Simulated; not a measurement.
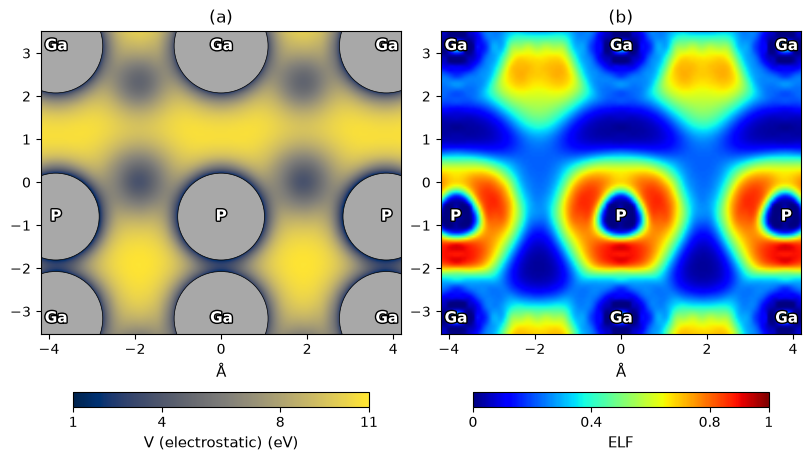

Figure. GaP. (a) electrostatic potential energy of an electron; (b) ELF on the (010) plane of the conventional cell. Grey discs cover the atomic cores in the potential map.

Space group P6₃mc; a structure from a database of computed crystals, not necessarily the ambient phase; computed pressure about 2 GPa in this cell.

All numbers below come from Kohn-Sham DFT of a periodic cell, PBE, built-in PAW.

Core electrons are frozen (PAW), and the valence fields are smoothed inside the atomic spheres.

```
Ga P
1.0
     3.84172    0.00000    0.00000
    -1.92086    3.32703    0.00000
     0.00000    0.00000    6.33293
Ga P
2 2
Cartesian
  0.0000 2.2180 0.0003
  1.9209 1.1090 3.1668
  0.0000 2.2180 2.3682
  1.9209 1.1090 5.5347
```

### Read the bonding off the picture.

The section cuts through Ga and P sites. Ga–P (2.37 Å): the ELF peaks at about 0.90 in the valence shell of P, 0.7 Å from its nucleus, and is about 0.75 at the midpoint. Outside the cores the potential energy rises away from the atoms and is highest about 2.2 Å from the nearest atoms; its zero is arbitrary.

### Does the calculation give a band gap?

It is gapped, with a Kohn–Sham gap of 1.4 eV on the k-point mesh, an upper bound to the gap of this method.

Cost: the PBE single point behind this (4 atoms in its input) took 3.1 s of wall time on 2 threads of Intel Xeon at 2.7 GHz, with a peak memory of 0.37 GiB. Command: `dft run input.yaml --threads 2 --pin off --max-ram 5632MiB --backend cpu --events-out ev --progress --plain --runs-dir out`. The host was shared, so the time is rough. The program was a development build.
